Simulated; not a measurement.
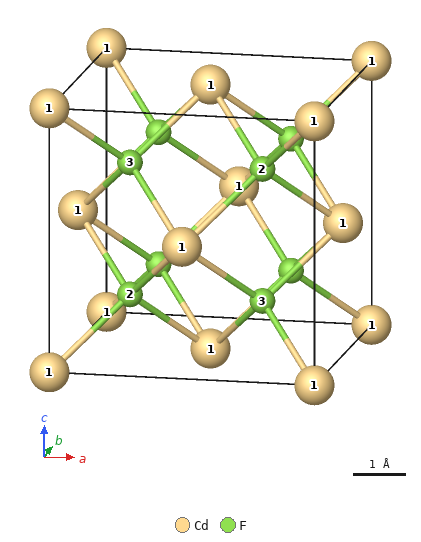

Figure 1. The structure (ball-and-stick view of the cell 4 times as large as that of the calculation, set on its symmetry axes, seen slightly off an axis; atoms are numbered from 1 in the order of the input). Near neighbours in the crystal (not all of them lie inside the picture): Cd has 8 F at 2.29 Å; F has 4 Cd at 2.29 Å.

**Run report: CdF₂, single-point calculation**

- system: CdF₂ (Fm-3m, 3 atoms in the cell)
- method: DFT, LDA, plane waves, PAW, no spin polarisation

The structure derives from a Materials Project entry. Figures and captions count atoms from 1; the log counts them from 0 in places.

The input
```yaml
crystal:
  lattice:
    - [0.0, 2.6488406755, 2.6488406755]
    - [2.6488406755, 0.0, 2.6488406755]
    - [2.6488406755, 2.6488406755, 0.0]
  atoms:
    - { symbol: Cd, position: [0.0, 0.0, 0.0] }
    - { symbol: F, position: [0.25, 0.25, 0.25] }
    - { symbol: F, position: [0.75, 0.75, 0.75] }
basis:
  ecutwfc: 420
  xc_grid: 4
kpoints:
  mp_grid: { grid: [8, 8, 8] }
hamiltonian:
  xc: lda
  pseudopotentials: { kind: paw, source: dft }
scf:
  occupations: { method: gaussian, width: 0.02 }
output:
  forces: true
  eigenvalues: true
  stress: true
```

Launch command:
```bash
dft run input.yaml --threads 4 --pin off --max-ram 8192MiB --backend cpu --events-out ev --progress --plain --runs-dir out
```

Log
```
Warning: basis.ecutwfc = 420 eV is below the records' recommended 1050 eV, and the density's cutoff is lower with it unless basis.ecutrho_ratio is high enough to keep the records' density cutoff: compare with a run at a higher cutoff
Engine: dft, x86_64-unknown-linux-gnu
Pseudopotentials: kind: paw
Pseudopotential: Cd, paw, valence charge 20, recommended cutoff 520 eV (normal), Cd.paw
Pseudopotential: F, paw, valence charge 7, recommended cutoff 1050 eV (normal), F.paw
Functional definition: SPW92
  exchange = slater_x
  correlation = pw_c
Crystal: 3 atoms, lattice volume = 37.170 Å³
Basis set: ecut = 420 eV, 725 PW (Γ), exchange–correlation on 108×108×108 points (64 copies of the dense FFT grid, shifted against one another)
Bands: 21, of which v1, the nominal top of the filled ones, is band 17 counted from 1 (16 counted from 0)
Symmetry: 48 space group operations
Space group: Fm-3m (ITA 225), of the structure as read, at distance tolerance 3.3e-5 Å
k-points: 29 of 512
Non-local potential: Cd, projectors of the file, l = 0: 3, l = 1: 3, l = 2: 2, l = 3: 2
Non-local potential: F, projectors of the file, l = 0: 2, l = 1: 2, l = 2: 1
PAW form: soft (Blöchl's): semilocal exchange-correlation on the pseudo side does not see the compensation charge
PAW frozen core: Cd, regenerated for the run's functional, and the local potential with it (the file was generated under x = pbe(κ = 0.804, μ = 0.2195149727645171), c = pbe(β = 0.06672455060314922))
PAW frozen core: F, regenerated for the run's functional, and the local potential with it (the file was generated under x = pbe(κ = 0.804, μ = 0.2195149727645171), c = pbe(β = 0.06672455060314922))
PAW one-centre angular grid: Cd, 590 points (default); XC on 64 Gauss nodes
PAW one-centre angular grid: F, 110 points (default); XC on 64 Gauss nodes
Initial density: superposition of atomic densities (chi_scale 0.1, normalization cell, long waves kept (reshape's long-wave potential 0.00 eV rms))
Initial wavefunctions: pseudopotential atomic-orbital guess
Functional: x = slater, c = lda
SCF iter   1: F=—  HF=-9704.136502 eV  |F-HF|=—  |Δ(HF+E_count)|=         —  Δρ=3.31e-1  dr2=2.72e1  ethr=3.10e-3  ⟨swp⟩=4.5  Hψ=2350  notcnv=0
preconditioner: auto → none  [insulator: Δε(μ)=0.956 eV  Ē_g=17.428 eV  σ=0.020 eV  W_gap=0.83  n_scr=14 (ndim 8)  ℏωp=31.1 eV  f_vac=0.083  D(μ)=0.41/eV (n_scr^D=0)  ε∞_Penn≈4.2]
SCF iter   2: F=—  HF=-9697.900685 eV  |F-HF|=—  |Δ(HF+E_count)|=    6.24e0  Δρ=1.76e-1  dr2=7.67e0  ethr=3.10e-3  ⟨swp⟩=3.9  Hψ=1886  notcnv=0
SCF iter   3: F=—  HF=-9695.596464 eV  |F-HF|=—  |Δ(HF+E_count)|=    2.30e0  Δρ=4.07e-2  dr2=1.64e-1  ethr=3.10e-3  ⟨swp⟩=2.9  Hψ=1362  notcnv=0
SCF iter   4: F=—  HF=-9695.550835 eV  |F-HF|=—  |Δ(HF+E_count)|=   4.56e-2  Δρ=5.70e-3  dr2=1.14e-2  ethr=4.81e-4  ⟨swp⟩=3.0  Hψ=1393  notcnv=0
SCF iter   5: F=—  HF=-9695.547803 eV  |F-HF|=—  |Δ(HF+E_count)|=   3.03e-3  Δρ=1.35e-3  dr2=1.86e-4  ethr=3.36e-5  ⟨swp⟩=2.1  Hψ=929  notcnv=0
SCF iter   6: F=—  HF=-9695.547890 eV  |F-HF|=—  |Δ(HF+E_count)|=   8.68e-5  Δρ=4.27e-4  dr2=4.68e-5  ethr=5.46e-7  ⟨swp⟩=2.1  Hψ=958  notcnv=0
SCF iter   7: F=—  HF=-9695.547871 eV  |F-HF|=—  |Δ(HF+E_count)|=   1.86e-5  Δρ=6.81e-5  dr2=1.50e-6  ethr=1.38e-7  ⟨swp⟩=2.1  Hψ=950  notcnv=0
SCF iter   8: F=-9695.547871 eV  HF=-9695.547871 eV  |F-HF|=3.84e-8  |Δ(HF+E_count)|=   4.76e-7  Δρ=1.26e-5  dr2=5.29e-8  ethr=2.94e-10  ⟨swp⟩=4.9  Hψ=2708  notcnv=0
SCF 1 converged in 8 iterations: F = -9695.547871 eV  dr2 = 5.29e-8
  greatest PAW one-centre occupation: 0.999 electrons in one spin orbital (limit 2), on the Cd atom at site 0 (counted from 0), in its partial waves of l = 0
SCF converged after 8 iterations
Free energy (F): -9695.547871 eV
Harris-Foulkes:  -9695.547871 eV  (|F-HF|=3.84e-8)
Internal energy: -9695.547871 eV  (E = F + TS)
E sigma→0 (E₀):  -9695.547871 eV
Fermi energy:    8.142896 eV
--- Per-component energies (eV) ---
  E_band       = -471.657082
  E_kinetic    = 1406.157080
  E_local      = -6294.900246  (includes V_loc(G=0)·N_el)
  E_nonlocal   = 1892.946355
  E_hartree    = 1842.491611
  E_xc         = -436.938752
  E_vxc        = -565.507253  (∫ρ·V_xc dr)
  E_paw        = -4247.760132  (= ΣΔE_a)
  E_vpaw       = -595.327518  (= ΣTr[D̂ρ^β])
  E_aug_tail   = 0.001079  (compensation charges beyond the density's cutoff)
  E_ewald      = -3858.537006
  E_core_change = 0.992139  (= ΣΔE_core)
  E_smearing   = -0.000000  (= −TS)
  E_closure    = -0.000000  (closes the sum)
  Σ components = -9695.547871   (vs F -9695.547871, Δ=0.00e0)
--- Forces (eV/Å), atoms counted from 1 ---
  atom   1  Cd    -0.00000000     0.00000000    -0.00000000
  atom   2  F      0.00000000    -0.00000000    -0.00000000
  atom   3  F      0.00000000     0.00000000    -0.00000000
  max |Σ_I F_I| component: 3.24e-17 eV/Å
--- Stress (GPa, compression-positive) ---
        2.072056      -0.000000      -0.000000
        0.000000       2.072056      -0.000000
        0.000000      -0.000000       2.072056
  P = ⅓ Tr σ = 2.0721 GPa (20.721 kbar)
--- Band table (eV; the first three rows and the last of 29) ---
  k-point 0: bands = ["-91.2473", "-52.4154", "-52.4154", "-52.4154", "-14.9735", "-13.7676", "0.9857", "0.9857", "0.9857", "2.5020", "2.5020", "5.6833", "5.6833", "5.6833", "6.4291", "6.4291", "6.4291", "9.5099", "19.2997", "19.2997", "19.2997"]
  k-point 1: bands = ["-91.2472", "-52.4156", "-52.4154", "-52.4154", "-14.9188", "-13.8154", "1.0562", "1.0562", "1.1857", "2.4764", "2.4764", "5.1727", "5.5841", "5.5841", "6.2871", "6.4247", "6.4247", "10.1783", "18.5890", "19.5620", "19.5620"]
  k-point 2: bands = ["-91.2472", "-52.4173", "-52.4156", "-52.4156", "-14.7712", "-13.9458", "1.2237", "1.2237", "1.6862", "2.4503", "2.4503", "4.2900", "5.2179", "5.2179", "5.6283", "6.4320", "6.4320", "11.5829", "17.4502", "20.2505", "20.2505"]
  k-point 28: bands = ["-91.2471", "-52.4180", "-52.4180", "-52.4167", "-14.3169", "-14.3169", "1.5935", "1.9720", "2.1542", "2.3123", "2.3123", "3.1813", "4.1371", "5.1342", "5.1342", "6.0156", "6.7756", "15.1383", "18.0688", "18.4486", "18.4486"]
```

Results in brief

- outcome: converged
- space group (tolerance 0.01 Å): Fm-3m (225)
- electrons treated: 34
- free energy: −9695.5479 eV
- Fermi energy: 8.143 eV
- gap on the k-point mesh: 2.73 eV
- pressure: 2.07 GPa
- largest force (length of the vector): under 0.001 eV/Å
- hardware: 4 threads of AMD EPYC (Zen 3), 189 GiB of memory available, shared host
- wall time: 1.2 s (CPU time 3.1 s)
- peak memory: 0.33 GiB

Notes

Settings chosen away from the usual ones: hamiltonian.pseudopotentials set to {"kind": "paw", "source": "dft"}; basis.xc_grid set to 4. These settings are looser than, or depart from, a standard set-up, so the numbers are not reference values for this system. The program warns: the cutoff is below the recommended one.
